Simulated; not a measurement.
# Collinear magnetic orders of Gd2SeO2, part 2 of 2

Wanted: the moments of Gd2SeO2 and the energy of each order that was tried.

Plane-wave spin-polarised DFT; first run at LDA with U = 3.6 eV on Gd f; each input names its own settings.

So far. Step 2 (Start 1: ferro ++): The run ends ferromagnetic, with moments up to 6.82 μB. Step 3 (Start 2: antiferro +−): The run ends antiferromagnetic, with moments up to 6.82 μB, 1.38 meV an atom below the first run in free energy.

## (4) Start 3: antiferro q=(0,1/2,0) +−+− (continued)

Level of this step: LDA with U = 3.6 eV on Gd f; plane-wave spin-polarised DFT, collinear, default PAW files, self-consistent single point.

Site moment by atom:

| atom | site moment (μB) |
| --- | --- |
| Gd1 | 6.82 |
| Gd2 | -6.82 |
| Gd3 | 6.82 |
| Gd4 | -6.82 |
| Se5 | 0.00 |
| Se6 | 0.00 |
| O7 | -0.01 |
| O8 | 0.01 |
| O9 | -0.01 |
| O10 | 0.01 |

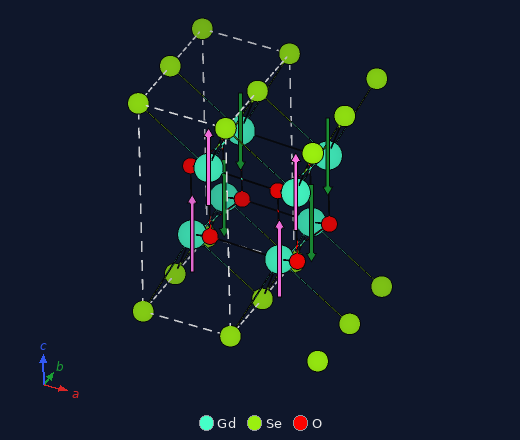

Site moment as arrows, the longest 6.82 μB. Up and down stand for the sign. Arrows give size and sign along the axis of quantisation, drawn up and down the page. The two directions have two colours. Bonds to atoms that aren't drawn are left out. 2×1×1 cells are drawn. Some periodic images of atoms are drawn too.

The run ends antiferromagnetic, with moments up to 6.82 μB, 1.36 meV an atom below the first run in free energy.

## (5) Run 4 (antiferro q=(0,1/2,1/2) +−+−)

A self-consistent run from these starting moments shows which magnetic state they lead to.

This order needs a doubled cell of 10 atoms.

This run holds the same structure in another cell (c 6.854 → 7.873 Å, α 90.0 → 60.5°, β 90.0 → 104.2°).

File input.yaml:

```yaml
crystal:
  lattice:
    - [3.873, 0.0, 0.0]
    - [-3.873, 6.7082327778, 0.0]
    - [-1.9365, 3.3541163889, 6.854]
  atoms:
    - { symbol: Gd, position: [0.3333333333, 0.1883333334, 0.29], spin: 7.0 }
    - { symbol: Gd, position: [0.3333333333, 0.6883333333, 0.29], spin: -7.0 }
    - { symbol: Gd, position: [0.6666666667, 0.8116666666, 0.71], spin: 7.0 }
    - { symbol: Gd, position: [0.6666666667, 0.3116666666, 0.71], spin: -7.0 }
    - { symbol: Se, position: [0.0, 0.0, 0.0] }
    - { symbol: Se, position: [0.0, 0.5, 0.0] }
    - { symbol: O, position: [0.3333333333, 0.0233333333, 0.62] }
    - { symbol: O, position: [0.3333333333, 0.5233333333, 0.62] }
    - { symbol: O, position: [0.6666666667, 0.9766666666, 0.38] }
    - { symbol: O, position: [0.6666666667, 0.4766666666, 0.38] }
magnetization:
  spin_polarized: true
kpoints:
  mp_grid: { grid: [10, 5, 10] }
hamiltonian:
  xc: lda
  hubbard:
    sites: [{ species: Gd, l: f, u_eff: 3.6 }]
    projectors: ortho-atomic
scf:
  occupations: { method: fermi_dirac, width: 0.1 }
  lower_state_search: "off"
checkpoint:
  write: ground.run
  compress: false
  write_wavefunctions: false
  write_every: 100000
```

On the command line:

```bash
$ dft run input.yaml --threads 4 --pin off --max-ram 8192MiB --backend cpu --events-out ev --progress --plain --runs-dir out
```

Numbers of over 12 decimals in the logs are rounded to 6 here.

Output:

```text
[...]
Crystal: 10 atoms, lattice volume = 178.074 Å³
Basis set: ecut = 420 eV, 3495 PW (Γ)
Bands: 94, of which v1, the nominal top of the filled ones, is band 64 counted from 1 (63 counted from 0)
Symmetry: 4 space group operations
[...]
k-points: 141 of 500
[...]
Starting moments: Σ|m| = 28 μB on 4 of 10 sites
[...]
Free energy (F): -49515.532999 eV
[...]
Internal energy: -49515.532991 eV  (E = F + TS)
E sigma→0 (E₀):  -49515.532995 eV
Entropy (-TS):   -0.000008 eV (-0.001 meV/atom)
Fermi energy:    12.744334 eV
[...]
Occupation matrices written to <dir>
[key lines of the parts left out:]
SCF converged after 13 iterations
Magnetization: -0.0000 μB (64.0000 up, 64.0000 down)
```

The job ended after 79 s (4 threads of Arm Neoverse V2, shared host; peak memory 3.7 GiB; 5.3 min of CPU time).

The run ends antiferromagnetic, with moments up to 6.82 μB, 0.925 meV an atom below the first run in free energy.

## (6) Order 5, typed as antiferro q=(0,1/2,1/2) +−−+

A self-consistent run from these starting moments shows which magnetic state they lead to.

The cell is doubled to 10 atoms to hold this order.

input.yaml, as its differences from that of step 5:

```diff
@@ -8,4 +8,4 @@
     - { symbol: Gd, position: [0.3333333333, 0.6883333333, 0.29], spin: -7.0 }
-    - { symbol: Gd, position: [0.6666666667, 0.8116666666, 0.71], spin: 7.0 }
-    - { symbol: Gd, position: [0.6666666667, 0.3116666666, 0.71], spin: -7.0 }
+    - { symbol: Gd, position: [0.6666666667, 0.8116666666, 0.71], spin: -7.0 }
+    - { symbol: Gd, position: [0.6666666667, 0.3116666666, 0.71], spin: 7.0 }
     - { symbol: Se, position: [0.0, 0.0, 0.0] }
```

Output:

```text
[...]
Crystal: 10 atoms, lattice volume = 178.074 Å³
Basis set: ecut = 420 eV, 3495 PW (Γ)
Bands: 94, of which v1, the nominal top of the filled ones, is band 64 counted from 1 (63 counted from 0)
Symmetry: 4 space group operations
[...]
k-points: 141 of 500
[...]
Starting moments: Σ|m| = 28 μB on 4 of 10 sites
[...]
Free energy (F): -49515.539479 eV
[...]
Internal energy: -49515.539471 eV  (E = F + TS)
E sigma→0 (E₀):  -49515.539475 eV
Entropy (-TS):   -0.000008 eV (-0.001 meV/atom)
Fermi energy:    12.742713 eV
[...]
Occupation matrices written to <dir>
[key lines of the parts left out:]
SCF converged after 13 iterations
Magnetization: 0.0000 μB (64.0000 up, 64.0000 down)
```

It took 82 s on 4 threads; peak memory 3.7 GiB; 5.4 min of CPU time.

The run ends antiferromagnetic, with moments up to 6.82 μB, 1.57 meV an atom below the first run in free energy.

## (7) The states side by side

Lowest of the starts tried; no proof of the ground state. Ranking, by row:

| typed order | final state | order kept | energy over the lowest (meV an atom) | energy (meV a magnetic atom) | largest moment (μB) | net moment (μB a cell) | atoms |
| --- | --- | --- | --- | --- | --- | --- | --- |
| antiferro q=(0,1/2,1/2) +--+ | antiferromagnetic | yes | 0 | 0 | 6.82 | 0 | 10 |
| antiferro +- | antiferromagnetic | yes | 0.192 | 0.481 | 6.82 | 0 | 5 |
| antiferro q=(0,1/2,0) +-+- | antiferromagnetic | yes | 0.214 | 0.536 | 6.819 | 0 | 10 |
| antiferro q=(0,1/2,1/2) +-+- | antiferromagnetic | yes | 0.648 | 1.62 | 6.817 | 0 | 10 |
| ferro ++ | ferromagnetic | yes | 1.573 | 3.932 | 6.818 | 14 | 5 |

## (8) Summary of results

```
lowest state found                : antiferromagnetic (typed antiferro q=(0,1/2,1/2) +−−+)
largest site moment in that state : 6.82 μB
net moment a cell in that state   : 0 μB
next state                        : antiferromagnetic, 0.481 meV a magnetic atom higher
```

**Reading.** Of the runs that finished, the antiferromagnetic state from the start «antiferro q=(0,1/2,1/2) +−−+» lies lowest, with moments up to 6.82 μB, 0.48 meV a magnetic atom below the next, another antiferromagnetic state. The two lowest states lie so close that the mesh, the functional or spin–orbit coupling could swap them. The moments on Gd change by no more than 1 % between the orders, so they keep their size.

What this leaves open: The k meshes of the cells are not all equivalent, which blurs small differences. Only 5 distinct collinear end states were compared; further patterns, canted and longer-period orders are not in the ranking. The cell is a database entry; whether it is the phase that this substance takes at low temperature was not checked, so the results belong to this structure alone. The program's own search for lower states was off in the run that this rests on. The 4f shell is half filled, so it carries no orbital moment to first order.

[Logs and program files are shortened in this print: banners, set-up blocks, solver, clock and traceback lines can be left out without a mark of their own.]

[Logs are printed without paths, hosts, clocks, repeated set-up lines and the standing remarks that a program may print on its own settings, such as how far it seeks lower states.]

[Hosts, paths, dates, database ids (printed as entryN), source tags and the programs' standing remarks are cut or masked in the printed files.]

[Where a cell is said to come from a database of computed structures, the database is the Materials Project.]
